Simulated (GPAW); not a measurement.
# Bands by layer and vacuum level of bilayer T-SnO2

How far below the vacuum do the levels of bilayer T-SnO2 lie, and where along the normal do they sit? Spin–orbit coupling is left out of the bands unless a step names it.

Program: GPAW 26.7.0. Level of theory: DFT, LDA, PAW datasets of GPAW, plane waves, scalar-relativistic. Results are calculated unless marked as measured.

## 1. The structure

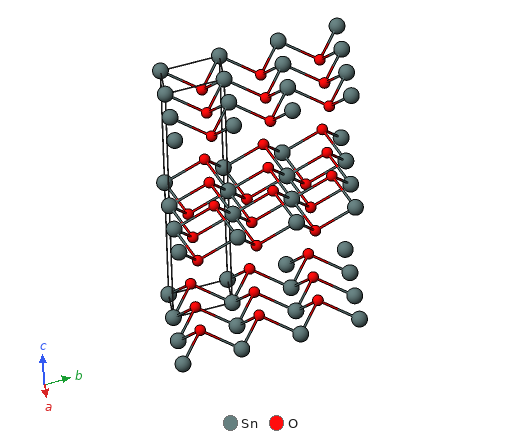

The starting structure, seen slightly off an axis (tin teal, oxygen red). 3×3×1 cells are drawn. Bonds to atoms that aren't drawn are left out. Some periodic images of atoms are drawn too.

Structure file:

```cif
data_structure
_symmetry_space_group_name_H-M 'P6_3/mmc'
_symmetry_Int_Tables_number 194
_cell_length_a 3.2306
_cell_length_b 3.2306
_cell_length_c 10.7906
_cell_angle_alpha 90.000
_cell_angle_beta 90.000
_cell_angle_gamma 120.000
_cell_volume 97.53
loop_
_atom_site_label
_atom_site_type_symbol
_atom_site_symmetry_multiplicity
_atom_site_Wyckoff_symbol
_atom_site_fract_x
_atom_site_fract_y
_atom_site_fract_z
_atom_site_occupancy
Sn1 Sn 2 a 0.00000 0.00000 0.00000 1
O1 O 4 f 0.33333 0.66667 0.90586 1
```

## 2. The crystal that the slab is cut from

The crystal itself, as given and without relaxation, is the reference for what the surface changes.

run.py

```python
import json
import numpy as np
from ase import Atoms
from ase.parallel import paropen
from gpaw import GPAW, PW, FermiDirac, Mixer, MixerDif, setup_paths

atoms = Atoms(['Sn', 'Sn', 'O', 'O', 'O', 'O'],
              cell=[[3.230576, 0.0, 0.0], [-1.615288, 2.797761, 0.0], [0.0, 0.0, 10.790562]],
              scaled_positions=[[0.0, 0.0, 0.0], [0.0, 0.0, 0.5], [0.333333, 0.666667, 0.905862], [0.333333, 0.666667, 0.594138], [0.666667, 0.333333, 0.094138], [0.666667, 0.333333, 0.405862]],
              pbc=(True, True, True))
params = dict(mode=PW(500),
              xc='LDA',
              kpts={'size': (12, 12, 4), 'gamma': True},
              occupations=FermiDirac(0.02),
              nbands=-12,
              maxiter=200,
              txt='gs.txt')
atoms.calc = calc = GPAW(**params)
atoms.get_potential_energy()
ef = calc.get_fermi_level()
nk, ns = len(calc.get_ibz_k_points()), calc.get_number_of_spins()
out = dict(free=atoms.get_potential_energy(force_consistent=True), ef=ef, nel=calc.get_number_of_electrons(), cell=atoms.cell[:], frac=atoms.get_scaled_positions(wrap=False),
           eig=[[calc.get_eigenvalues(k, s) for k in range(nk)] for s in range(ns)], forces=atoms.get_forces(apply_constraint=False))
out['site_potential'] = calc.get_atomic_electrostatic_potentials()
dense = calc.fixed_density(kpts={'size': (12, 12, 4), 'gamma': True}, txt='dos.txt')
out['eig_dense'] = [[dense.get_eigenvalues(k, s) for k in range(len(dense.get_ibz_k_points()))] for s in range(ns)]
dos = dense.dos(shift_fermi_level=False)
e = ef + np.arange(-30, 12, 0.05)
out['e'], out['dos'] = e - ef, dos.raw_dos(e, width=0.1)
with paropen('out.json', 'w') as f:
    json.dump(out, f, default=lambda a: a.tolist())
```

The run is started by

```
OMP_NUM_THREADS=1 mpirun -n 4 gpaw python run.py > run.log
```

Numbers of over 12 decimals in the logs are rounded to 6 here.

The log of the run:

```text
__  _  _
 | _ |_)|_||  |
 |__||  | ||/\| - 26.7.0

units:  Angstrom and eV
cores:  4
OpenMP: True

Versions:

Paths:

Git-hashes:

OMP_NUM_THREADS: 1

Environment variables:
  GPAW_CPUPY:          False
  GPAW_DEBUG:          False
  GPAW_MPI_BACKEND:    cgpaw
  GPAW_MPI_OPTIONS:    None
  GPAW_NO_C_EXTENSION: False
  GPAW_NO_GPU_MPI:     False
  GPAW_TRACE:          False
  GPAW_USE_GPUS:       False

Input parameters:
  mode=PW(ecut=500.0),
  kpts=MonkhorstPack(size=(12, 12, 4), gamma=True),
  maxiter=200,
  nbands=-12,
  occupations=Occupations(name='fermi-dirac', width=0.02, fixmagmom=False),
  xc=XC(name='LDA')

Diagonalizing LCAO Hamiltonian
Converting LCAO to pw mode

         O

         O

       Sn   O

            O

       Sn

Atoms  # Å, Bohr magnetons
|   | symbol |         x |        y |        z |    initial magnetic moments |
|---|--------|-----------|----------|----------|-----------------------------|
| 0 |     Sn |  0.000000 | 0.000000 | 0.000000 | ( 0.0000,  0.0000,  0.0000) |
| 1 |     Sn |  0.000000 | 0.000000 | 5.395281 | ( 0.0000,  0.0000,  0.0000) |
| 2 |      O | -0.000002 | 1.865175 | 9.774760 | ( 0.0000,  0.0000,  0.0000) |
| 3 |      O | -0.000002 | 1.865175 | 6.411083 | ( 0.0000,  0.0000,  0.0000) |
| 4 |      O |  1.615290 | 0.932586 | 1.015802 | ( 0.0000,  0.0000,  0.0000) |
| 5 |      O |  1.615290 | 0.932586 | 4.379479 | ( 0.0000,  0.0000,  0.0000) |

Unit cell  # Å
| periodic |         x |        y |         z |   lengths |     angles |
|----------|-----------|----------|-----------|-----------|------------|
|      yes |  3.230576 | 0.000000 |  0.000000 |  3.230576 |  90.000000 |
|      yes | -1.615288 | 2.797761 |  0.000000 |  3.230576 |  90.000000 |
|      yes |  0.000000 | 0.000000 | 10.790562 | 10.790562 | 119.999999 |

Number of symmetries: 2
Symmetry operations  # r_c * U_cc + t_c -> r_c
|   | kind |            matrix            |
|---|------|------------------------------|
| 0 |  E   |  1, 0, 0,  0, 1, 0,  0, 0, 1 |
| 1 |  i   | -1, 0, 0,  0,-1, 0,  0, 0,-1 |

BZ-sampling:
  Number of BZ points: 576
  Number of IBZ points: 292

  Monkhorst-Pack size: [12, 12, 4]
  Monkhorst-Pack shift: [0.041667, 0.041667, 0.125]

K-points  # in reciprocal-cell coordinates
|     |                                coordinates |     weight |
|-----|--------------------------------------------|------------|
|   0 | ( -0.00000000,  -0.00000000,   0.00000000) | 0.00173611 |
|   1 | ( -0.00000000,  -0.00000000,   0.25000000) | 0.00347222 |
|   2 | ( -0.00000000,  -0.00000000,   0.50000000) | 0.00173611 |
|   3 | ( -0.00000000,   0.08333333,  -0.25000000) | 0.00347222 |
|   4 | ( -0.00000000,   0.08333333,   0.00000000) | 0.00347222 |
|   5 | ( -0.00000000,   0.08333333,   0.25000000) | 0.00347222 |
|   6 | ( -0.00000000,   0.08333333,   0.50000000) | 0.00347222 |
|   7 | ( -0.00000000,   0.16666667,  -0.25000000) | 0.00347222 |
|   8 | ( -0.00000000,   0.16666667,   0.00000000) | 0.00347222 |
|   9 | ( -0.00000000,   0.16666667,   0.25000000) | 0.00347222 |
| ... |                                            |            |
| 291 | (  0.50000000,   0.50000000,   0.50000000) | 0.00173611 |

Plane wave coefficients: 2514
Cutoff: 500.0 eV

Spin-components: 1 (collinear spins)
Bands:           38
Projectors:      32
Spin-degeneracy: 2
Datatype:        complex128

  Storage: CPU
  Wave functions: 434_075_520 bytes (108_518_880 per core)
  Projectors: 296_999_040 bytes (74_249_760 per core)

Parallelization:
  kpt:    4
  domain: 1
  band:   1

Density:
  Valence electrons: 52.0
  Components: 1
  Grid points: [18 18 56]
  Charge: 0.0  # |e|

Potential:
  Grid points: [18 18 56]

species:
  Sn:
    name:    Tin
    Z:       50.0
    valence: 14
    core:    36
    charge:  0.0  # [|e|]
    file:    Sn.LDA.gz
    compensation charges:
      type: gauss
      rc: 0.38  # [Å]
      lmax: 2
    cutoffs:
      filter: 2.23  # [Å]
      core: 2.35  # [Å]
    projectors
    | kind |    occ | energy [eV] | rcut [Å] |
    |------|--------|-------------|----------|
    |   5s |  2.000 |     -10.799 |    1.201 |
    |   5p |  2.000 |      -3.869 |    1.270 |
    |   4d | 10.000 |     -25.910 |    1.185 |
    |    s |        |      16.413 |    1.201 |
    |    p |        |      23.342 |    1.270 |
    |    d |        |       1.302 |    1.185 |

    Using partial waves for Sn as LCAO basis

  O:
    name:    Oxygen
    Z:       8.0
    valence: 6
    core:    2
    charge:  0.0  # [|e|]
    file:    O.LDA.gz
    compensation charges:
      type: gauss
      rc: 0.21  # [Å]
      lmax: 2
    cutoffs:
      filter: 1.17  # [Å]
      core: 0.83  # [Å]
    projectors
    | kind |    occ | energy [eV] | rcut [Å] |
    |------|--------|-------------|----------|
    |   2s |  2.000 |     -23.752 |    0.688 |
    |   2p |  4.000 |      -9.195 |    0.598 |
    |    s |        |       3.459 |    0.688 |
    |    p |        |      18.016 |    0.598 |
    |    d |        |       0.000 |    0.619 |

    Using partial waves for O as LCAO basis

Reference energy: -343842.805895  # eV

eigensolver:
  PPCG
  Converge bands: occupied
  niter=2

density mixing:
  MSR1-Mixer
  Pratt-step length: 0.05
  Maximum mixing coefficient: 0.75
  Old densities: 10
  SVD Regularization: 0.005
  Good broyden scale: 1.0
  Trust region scale: 1.0
  Backstep threshold: 4.0
  History deletion threshold: 6.0
  Fourier metric: weight=20.0, sigma=0.015

occupation numbers:
  Fermi-Dirac:
    width: 0.0200  # eV

poisson solver:
  ecut: 4000.0  # eV

xc functional:
  name: None

Initialization done in: 7.694 s

convergence criteria:
- Maximum [total energy] change in last 3 cyles: 0.0005 eV / valence electron
- Maximum integral of absolute [dens]ity change: 0.0001 electrons / valence electron
- Maximum integral of absolute [eigenst]ate change: 4e-08 eV^2 / valence electron
maximum number of iterations: 200

SCF iterations
|iter     |     time |      energy | eigst |  dens |
|---------|----------|-------------|-------|-------|
|iter:   1|       0s |  -45.646236 | +0.31 |       |
|iter:   2|       9s |  -44.293988 | -1.32 | -0.90 |
|iter:   3|      18s |  -40.675390 | -0.74 | -0.96 |
|iter:   4|      28s |  -40.587382 | -2.68 | -1.48 |
|iter:   5|      37s |  -40.568619 | -3.42 | -1.80 |
|iter:   6|      46s |  -40.568736c| -4.84 | -2.89 |
|iter:   7|      55s |  -40.568763c| -5.82 | -3.32 |
|iter:   8|      65s |  -40.568763c| -6.68 | -4.00c|
|iter:   9|      74s |  -40.568763c| -7.70c| -4.48c|

Converged in 9 steps
SCF loop duration: 83.346 s (9.261 s/step)
Energy contributions relative to reference atoms: (reference = -343842.805895)

Energy contributions:
  Kinetic:          35.872481
  Coulomb:         -31.579561
  Zero:             -0.488712
  External:          0.000000
  Xc:              -44.372972
  Entropy:          -0.000000
  Spinorbit:         0.000000
  ----------------------------
  Free energy:     -40.568763
  Extrapolated:    -40.568763

dipole moment: (-10.690380, -18.516282, -35.707288)  # |e|*Ang

Fermi level: 2.894
Eigenvalues  # (at kpt = [-0.000, -0.000, 0.000])
| band index |      eig [eV] | occ [0-2] |
|------------|---------------|-----------|
|          0 |       -18.195 |     2.000 |
|        ... |               |           |
|         18 |         0.366 |     2.000 |
|         19 |         0.366 |     2.000 |
|         20 |         0.644 |     2.000 |
|         21 |         0.808 |     2.000 |
|         22 |         0.808 |     2.000 |
|         23 |         0.830 |     2.000 |
|         24 |         0.830 |     2.000 |
|         25 |         1.282 |     2.000 |
|         26 |         3.646 |     0.000 |
|         27 |         4.386 |     0.000 |
|         28 |         6.906 |     0.000 |
|         29 |         7.266 |     0.000 |
|         30 |        11.479 |     0.000 |
|         31 |        11.679 |     0.000 |
|         32 |        12.507 |     0.000 |
|         33 |        12.507 |     0.000 |
|        ... |               |           |
|         37 |        18.744 |     0.000 |

Gap: 1.946 eV
Transition (v -> c):
  (s=0, k=167, n=25, [0.25, 0.50, 0.00]) -> (s=0, k=0, n=26, [-0.00, -0.00, 0.00])
Direct/indirect transitions are different
Direct gap: 2.364 eV
Transition at: (s=0, k=0, n=25, [-0.00, -0.00, 0.00])

Forces  # eV/Ang
|        x |        y |        z |
|----------|----------|----------|
|  0.00000 |  0.00000 |  0.00000 |  # Sn   0
|  0.00000 |  0.00000 |  0.00000 |  # Sn   1
|  0.00001 |  0.00000 |  0.81650 |  # O    2
|  0.00001 | -0.00001 | -0.81627 |  # O    3
| -0.00001 | -0.00000 | -0.81650 |  # O    4
| -0.00001 |  0.00001 |  0.81627 |  # O    5

Force computation time: 0.759  # s

timing:  # [seconds]
  Total:  156.754  # ━━━━━━━━━━━━━━━━━━━━━━━━━━━━━━━━━━━━━━━━━━━━━━━━━━━━━━━━
  Init:     7.212  # ━━╸
  SCF:     83.346  # ━━━━━━━━━━━━━━━━━━━━━━━━━━━━━━
  Forces:   0.759  # ╸

Max RSS: 547.957  # MiB
```

Wall time 2.7 min (4 MPI ranks of AMD EPYC 7R32 (Zen 2), shared host).

Numbers from this step:

- free energy: -40.57 eV
- Fermi energy: 2.894 eV
- gap on the k-mesh: 1.946 eV

The DOS has structure finer than the step of the table below, so its rows give means over 2 eV, whole bins alone (the curve runs from -21.7 to 7.99 eV). Peaks (eV: height): -19.5: 43.4, -14.9: 8.29, -0.6: 12.4.

Table of DOS by E, zero at the valence-band maximum; means over each step:

```
E (eV)  DOS (states/eV/cell)
   -20                 10.00
   -18                 0.726
   -16                  2.42
   -14                 0.850
   -12                     0
   -10                     0
    -8                     0
    -6                  1.55
    -4                  2.91
    -2                  3.53
     0                  4.01
     2                 0.105
     4                 0.933
     6                  1.72
```

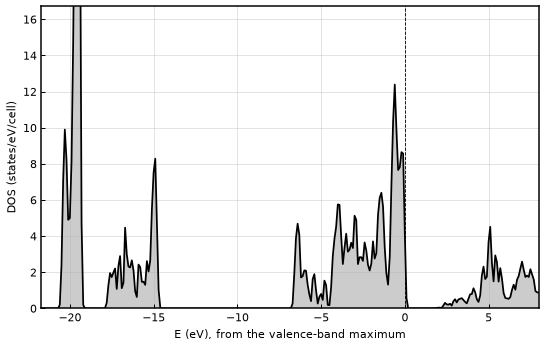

DOS, plotted against E. The peaks of deep states run off the scale.

[end of part 1 of 3]

[Logs are printed without paths, hosts, clocks, repeated set-up lines and the standing remarks that a program may print on its own settings, such as how far it seeks lower states.]

[Hosts, paths, dates, database ids (printed as entryN), source tags and the programs' standing remarks are cut or masked in the printed files.]

[Maps of the electrostatic potential energy from the unnamed code leave out the sawtooth potential of an applied field or a dipole correction, so their vacuum need not be flat; work functions include it.]
